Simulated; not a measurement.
# The crystal structure of BaAl₄O₇

BaAl₄O₇, orthorhombic, space group Pnma (No. 62), with a = 5.565 Å, b = 12.785 Å and c = 9.199 Å. Cell and atoms were relaxed with r²SCAN.

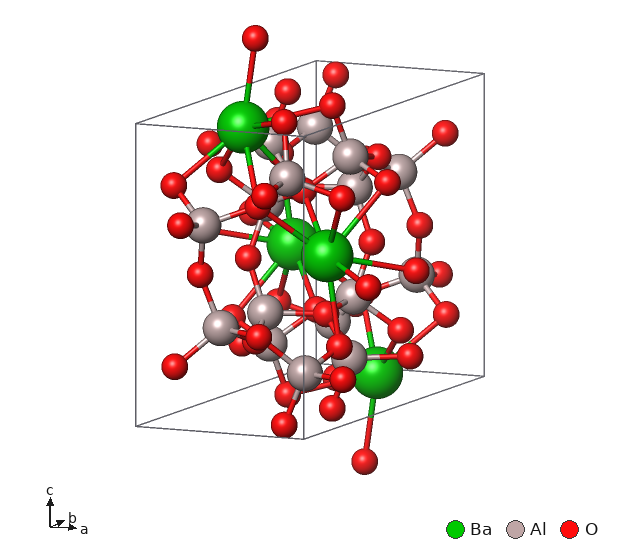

The frame is the conventional cell. Atoms beyond the cell are drawn where they complete the neighbours of those inside.

## Exercises

1. How many O atoms surround each Ba, and how far away?
2. By how many O atoms is Al surrounded, and in which shape?

## Answers

1. Seven O, five at 2.76–2.80 Å and two at 2.91 Å.
2. Four O, at the corners of a tetrahedron, 1.72–1.82 Å away.

The structure is taken as given: this run doesn't tell whether it is the form that the compound takes at room conditions.

Measured cost: 5.9 min on 4 threads of Arm Neoverse V1, shared host (cell relaxation, r2SCAN, BaAl4O7, 48 atoms, k-mesh 5×2×3, cutoff 500 eV).
